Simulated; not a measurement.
**Single-point calculation of GdO**

The run: single-point calculation of GdO (F-43m, 2 atoms in the cell). Method and program: DFT, LDA, all-electron LAPW, scalar-relativistic.

The structure derives from an entry of the Crystallography Open Database. It belongs to a series of runs on one base structure; here: spiral at q = 0, LAPW.

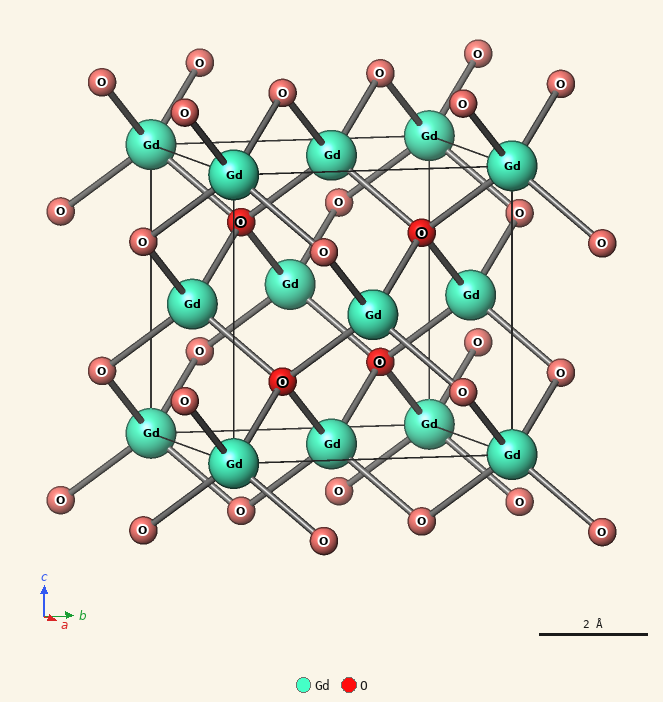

The structure (ball-and-stick view of the cell 4 times as large as that of the calculation, set on its symmetry axes, seen slightly off an axis; neighbours outside the cell are drawn fainter). An atom can appear more than once, as a periodic image.

The input:
```yaml
crystal:
  lattice:
    - [0.0, 2.7, 2.7]
    - [2.7, 0.0, 2.7]
    - [2.7, 2.7, 0.0]
  atoms:
    - { symbol: Gd, position: [0.0, 0.0, 0.0], spin: 6.7, spin_axis: [1.0, 0.0, 0.0] }
    - { symbol: O, position: [0.25, 0.25, 0.25] }
magnetization:
  noncollinear: true
  spin_spiral: { q: [0.0, 0.0, 0.0] }
kpoints:
  mp_grid: { grid: [12, 12, 12] }
scf:
  occupations: { method: fermi_dirac, width: 0.03 }
hamiltonian:
  xc: lda
  pseudopotentials: { kind: all_electron, lapw: { basis_error: 0.001 } }
output:
  eigenvalues: false
```

Launched with:
```bash
dft run input.yaml --threads 2 --pin off --max-ram 5120MiB --backend cpu --events-out ev --progress --plain --runs-dir out
```

What the program printed:
```
settings of this run that can trade accuracy for cost: output.eigenvalues: false. Do not mix this run's numbers with those of runs without the same settings; the input reference describes each key
LAPW: plane waves up to 9.275 Å⁻¹, error target 1.0e-3 eV per atom; small_component_spin mean_spin; O in spheres of 1.011 Å, 8 of its electrons in bands, Dirac shells []; Gd in spheres of 1.327 Å, 36 of its electrons in bands, Dirac shells [] (how accurate: hamiltonian.pseudopotentials.lapw.basis_error, Limitations)
band count auto-derived: 58 (N_el = 44.0; filled up to band 44; 54 by the electrons, moments and atoms)
Engine: dft, aarch64-unknown-linux-gnu
Pseudopotentials: kind: all_electron
Pseudopotential: Gd, LAPW, valence charge 36, lapw/all_electron/scalar/gaussian/Gd, Koelling and Harmon's equation, gaussian nucleus
Pseudopotential: O, LAPW, valence charge 8, lapw/all_electron/scalar/gaussian/O, Koelling and Harmon's equation, gaussian nucleus
Functional definition: SPW92
  exchange = slater_x
  correlation = pw_c
Crystal: 2 atoms, lattice volume = 39.366 Å³
Basis set: ecut = 327.76113618599504 eV, 531 PW (Γ), exchange–correlation at level 2
Bands: 58, of which v1, the nominal top of the filled ones, is band 44 counted from 1 (43 counted from 0)
Symmetry: 24 space group operations
k-points: 72 of 1728
Spin spiral: q = (0, 0, 0) of the reciprocal vectors; moments are told in the frame that turns with it, a site's in that at the site
Non-local potential: Gd, projectors of the file, none
Non-local potential: O, projectors of the file, none
Initial density: superposition of atomic densities (chi_scale 0.1, normalization cell, long waves kept (reshape's long-wave potential 0.00 eV rms))
Starting moments: Σ|m| = 6.7 μB on 1 of 2 sites
Initial wavefunctions: plane waves of lowest kinetic energy (no species holds an atomic orbital)
Functional: x = slater, c = lda
iter 1 solved again at ethr=9.78e-3 eV; its pass at ethr=1.00e-1 eV (dr2=4.30e0 eV) is discarded
SCF iter   1: F=—  HF=-308529.648239 eV  |F-HF|=—  |Δ(HF+E_count)|=         —  Δρ=8.19e-2  dr2=4.30e0  dr2_m=4.81e-2  ethr=9.78e-3  |M|=6.13e0 ∫|m|=6.25e0 μB  β_m=0.30  ⟨swp⟩=2.0  Hψ=25417  notcnv=0
preconditioner: auto → Kerker (q_TF=auto, 2.779 Å⁻¹)  [metal: Δε(μ)=0.003 eV  Ē_g=13.046 eV  σ=0.030 eV  W_gap=0.03  n_scr=14 (ndim 8)  ℏωp=27.8 eV  f_vac=0.015  D(μ)=12.69/eV (n_scr^D=306)]
spin=Noncollinear: Kerker preconditioning applied to the charge; magnetization (m_x, m_y, m_z) channels mix plain (no charge-response kernel on spin).
SCF iter   2: F=—  HF=-308528.233876 eV  |F-HF|=—  |Δ(HF+E_count)|=    1.41e0  Δρ=4.81e-2  dr2=1.52e0  dr2_m=5.08e-2  ethr=9.78e-3  |M|=7.15e0 ∫|m|=7.20e0 μB  β_m=1.00  ⟨swp⟩=2.1  Hψ=11999  notcnv=0
SCF iter   3: F=—  HF=-308527.427306 eV  |F-HF|=—  |Δ(HF+E_count)|=   8.07e-1  Δρ=2.98e-2  dr2=6.43e-1  dr2_m=2.42e-3  ethr=3.45e-3  |M|=7.07e0 ∫|m|=7.15e0 μB  β_m=0.30  ⟨swp⟩=2.1  Hψ=12308  notcnv=0
SCF iter   4: F=—  HF=-308527.350866 eV  |F-HF|=—  |Δ(HF+E_count)|=         —  Δρ=2.28e-2  dr2=3.86e-1  dr2_m=1.46e-3  ethr=1.46e-3  |M|=7.06e0 ∫|m|=7.14e0 μB  β_m=0.30  ⟨swp⟩=2.0  Hψ=11785  notcnv=0
the basis was enlarged: its passes take 29.8 MiB over the memory plan, 2 of 2 planned eigensolver slots
iter 5 solved again at ethr=3.48e-5 eV; its pass at ethr=8.77e-4 eV (dr2=1.53e-2 eV) is discarded
SCF iter   5: F=—  HF=-308527.247532 eV  |F-HF|=—  |Δ(HF+E_count)|=   1.03e-1  Δρ=5.61e-3  dr2=1.53e-2  dr2_m=7.13e-4  ethr=3.48e-5  |M|=7.17e0 ∫|m|=7.26e0 μB  β_m=1.00  ⟨swp⟩=2.0  Hψ=20436  notcnv=0
SCF iter   6: F=—  HF=-308527.254526 eV  |F-HF|=—  |Δ(HF+E_count)|=   6.99e-3  Δρ=6.86e-3  dr2=2.37e-2  dr2_m=4.24e-3  ethr=3.48e-5  |M|=7.00e0 ∫|m|=7.10e0 μB  β_m=0.30  ⟨swp⟩=2.9  Hψ=13029  notcnv=0
SCF iter   7: F=—  HF=-308527.249412 eV  |F-HF|=—  |Δ(HF+E_count)|=   5.11e-3  Δρ=3.19e-3  dr2=4.72e-3  dr2_m=9.16e-4  ethr=3.48e-5  |M|=7.22e0 ∫|m|=7.30e0 μB  β_m=1.00  ⟨swp⟩=2.9  Hψ=13052  notcnv=0
SCF iter   8: F=—  HF=-308527.241027 eV  |F-HF|=—  |Δ(HF+E_count)|=   8.38e-3  Δρ=2.31e-3  dr2=1.30e-3  dr2_m=4.80e-4  ethr=1.07e-5  |M|=7.17e0 ∫|m|=7.26e0 μB  β_m=0.30  ⟨swp⟩=3.0  Hψ=12976  notcnv=0
SCF iter   9: F=—  HF=-308527.242855 eV  |F-HF|=—  |Δ(HF+E_count)|=   1.83e-3  Δρ=2.61e-3  dr2=1.35e-3  dr2_m=6.15e-4  ethr=2.94e-6  |M|=7.14e0 ∫|m|=7.23e0 μB  β_m=0.30  ⟨swp⟩=2.3  Hψ=11921  notcnv=0
SCF iter  10: F=—  HF=-308527.242043 eV  |F-HF|=—  |Δ(HF+E_count)|=   8.12e-4  Δρ=1.34e-3  dr2=4.89e-4  dr2_m=1.61e-4  ethr=2.94e-6  |M|=7.15e0 ∫|m|=7.24e0 μB  β_m=1.00  ⟨swp⟩=2.0  Hψ=11701  notcnv=0
SCF iter  11: F=—  HF=-308527.241732 eV  |F-HF|=—  |Δ(HF+E_count)|=   3.12e-4  Δρ=3.46e-4  dr2=4.71e-5  dr2_m=1.08e-5  ethr=1.11e-6  |M|=7.16e0 ∫|m|=7.25e0 μB  β_m=1.00  ⟨swp⟩=2.0  Hψ=11876  notcnv=0
SCF iter  12: F=—  HF=-308527.241826 eV  |F-HF|=—  |Δ(HF+E_count)|=   9.40e-5  Δρ=5.31e-4  dr2=6.99e-5  dr2_m=2.54e-5  ethr=1.07e-7  |M|=7.17e0 ∫|m|=7.27e0 μB  β_m=1.00  ⟨swp⟩=3.0  Hψ=12064  notcnv=0
SCF iter  13: F=—  HF=-308527.241746 eV  |F-HF|=—  |Δ(HF+E_count)|=   7.96e-5  Δρ=1.44e-4  dr2=3.96e-6  dr2_m=1.88e-6  ethr=1.07e-7  |M|=7.17e0 ∫|m|=7.27e0 μB  β_m=0.30  ⟨swp⟩=3.0  Hψ=12014  notcnv=0
SCF iter  14: F=—  HF=-308527.241756 eV  |F-HF|=—  |Δ(HF+E_count)|=   1.03e-5  Δρ=2.62e-4  dr2=1.23e-5  dr2_m=6.18e-6  ethr=9.01e-9  |M|=7.17e0 ∫|m|=7.26e0 μB  β_m=0.30  ⟨swp⟩=3.0  Hψ=12469  notcnv=0
SCF iter  15: F=—  HF=-308527.241747 eV  |F-HF|=—  |Δ(HF+E_count)|=   8.88e-6  Δρ=9.16e-5  dr2=3.65e-7  dr2_m=7.57e-7  ethr=9.01e-9  |M|=7.17e0 ∫|m|=7.26e0 μB  β_m=0.30  ⟨swp⟩=2.8  Hψ=12048  notcnv=0
Mixer restart at iter 15: flushing history
spin-set hold released at iteration 15 (settled: charge residual and site-moment steps within their bounds): the magnetisation degrees of freedom join the quasi-Newton model from the next iteration; the mixer history was flushed
SCF iter  16: F=—  HF=-308527.241748 eV  |F-HF|=—  |Δ(HF+E_count)|=   4.38e-7  Δρ=5.66e-5  dr2=2.32e-7  dr2_m=2.89e-7  ethr=8.29e-10  |M|=7.17e0 ∫|m|=7.26e0 μB  β_m=0.53  ⟨swp⟩=2.0  Hψ=11874  notcnv=0
SCF iter  17: F=—  HF=-308527.241751 eV  |F-HF|=—  |Δ(HF+E_count)|=   2.69e-6  Δρ=7.12e-5  dr2=1.94e-6  dr2_m=4.58e-7  ethr=5.27e-10  |M|=7.17e0 ∫|m|=7.26e0 μB  β_m=0.28  ⟨swp⟩=3.0  Hψ=12607  notcnv=0  recentre
SCF iter  18: F=—  HF=-308527.241748 eV  |F-HF|=—  |Δ(HF+E_count)|=   2.18e-6  Δρ=1.22e-5  dr2=7.54e-8  dr2_m=1.12e-8  ethr=5.27e-10  |M|=7.17e0 ∫|m|=7.26e0 μB  β_m=0.68  ⟨swp⟩=3.0  Hψ=12522  notcnv=0
SCF iter  19: F=-308527.241748 eV  HF=-308527.241748 eV  |F-HF|=1.92e-9  |Δ(HF+E_count)|=   3.48e-8  Δρ=5.64e-6  dr2=2.10e-8  dr2_m=8.03e-10  ethr=1.71e-10  |M|=7.17e0 ∫|m|=7.26e0 μB  ⟨swp⟩=2.2  Hψ=11889  notcnv=0
SCF 1 converged in 19 iterations: F = -308527.241748 eV  dr2 = 2.10e-8
```

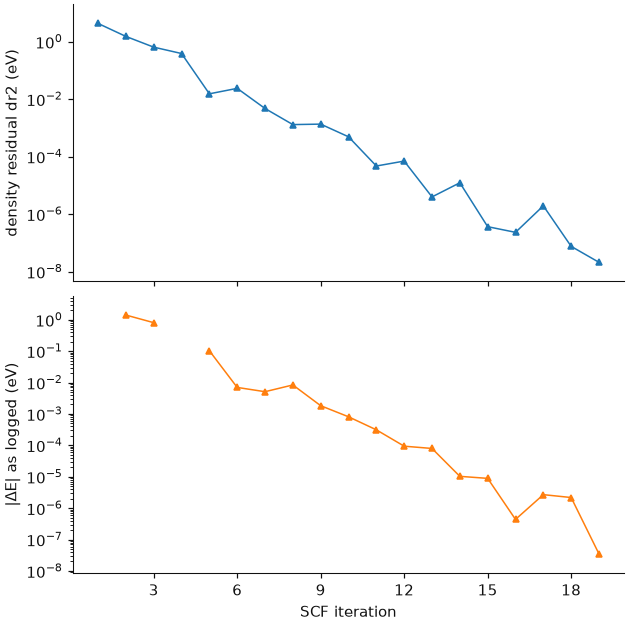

Convergence of the self-consistent field: density residual dr2 and size of the energy change against the SCF iteration. The residual falls unevenly and jumps up by a factor of two or more 2 times on the way down.

```
WARN: this state was not checked for a lower one beside it: the run's test of it (scf.lower_state_search) could not run behind this SCF: none is made under non-collinear spin (noncollinear)
SCF converged after 19 iterations
Magnetization: |M| = 7.1698 μB,  M = (+7.1698, +0.0000, +0.0000) μB
Absolute magnetization: 7.2635 μB (∫|m|)
  site 0: m = (+6.8849, +0.0000, +0.0000) μB, |m| = 6.8849 μB  (R = 1.33 Å)
  site 1: m = (-0.0419, +0.0000, +0.0000) μB, |m| = 0.0419 μB  (R = 1.01 Å)
Free energy (F): -308527.241748 eV
Harris-Foulkes:  -308527.241748 eV  (|F-HF|=1.92e-9)
Internal energy: -308527.231726 eV  (E = F + TS)
E sigma→0 (E₀):  -308527.236737 eV
Entropy (-TS):   -0.010022 eV (-5.011 meV/atom)
Fermi energy:    13.857154 eV
--- Per-component energies (eV) ---
  E_band       = -4442.781550
  E_kinetic    = 335091.270120
  E_xc         = -6818.719548
  E_electrostatic = -636799.782299  (all electrons and nuclei)
  E_smearing   = -0.010022  (= −TS)
  E_closure    = 0.000000  (closes the sum)
  E_atoms      = -308501.683457  (free atoms, spherical and without spin; not in F)
  Σ components = -308527.241748   (vs F -308527.241748, Δ=0.00e0)
  Basis errors (estimates in eV, not in F): energy 4.2e-4 per atom: plane waves 3.9e-4 (2.3e-4 summed), levels above the bands 2.8e-57, relativity 9.2e-9, radial functions 3.1e-5, core shells 1.2e-9; eigenvalues (radial functions only) 2.2e-6; not estimated: angular momenta, meshes, grids; target (lapw.basis_error) 1.0e-3; muffin-tin radii O 1.011 Å, Gd 1.327 Å
settings of this run that can trade accuracy for cost: output.eigenvalues: false. Do not mix this run's numbers with those of runs without the same settings; the input reference describes each key
```

Results in brief:

```json
{"quantity": "outcome", "value": "converged"}
{"quantity": "space group (tolerance 0.01 Å)", "value": "F-43m (216)"}
{"quantity": "electrons in bands (core shells apart)", "value": "44"}
{"quantity": "free energy", "value": "−308527.2417 eV"}
{"quantity": "Fermi energy", "value": "13.857 eV"}
{"quantity": "net moment of the cell", "value": "7.17 μB"}
{"quantity": "integrated absolute moment", "value": "7.26 μB"}
{"quantity": "hardware", "value": "2 threads of Arm Neoverse V1, 24 GiB of memory available, shared host"}
{"quantity": "wall time", "value": "4 min (CPU time 7.9 min)"}
{"quantity": "peak memory", "value": "0.87 GiB"}
```

Warnings of the run: the state was not tested for a lower one.
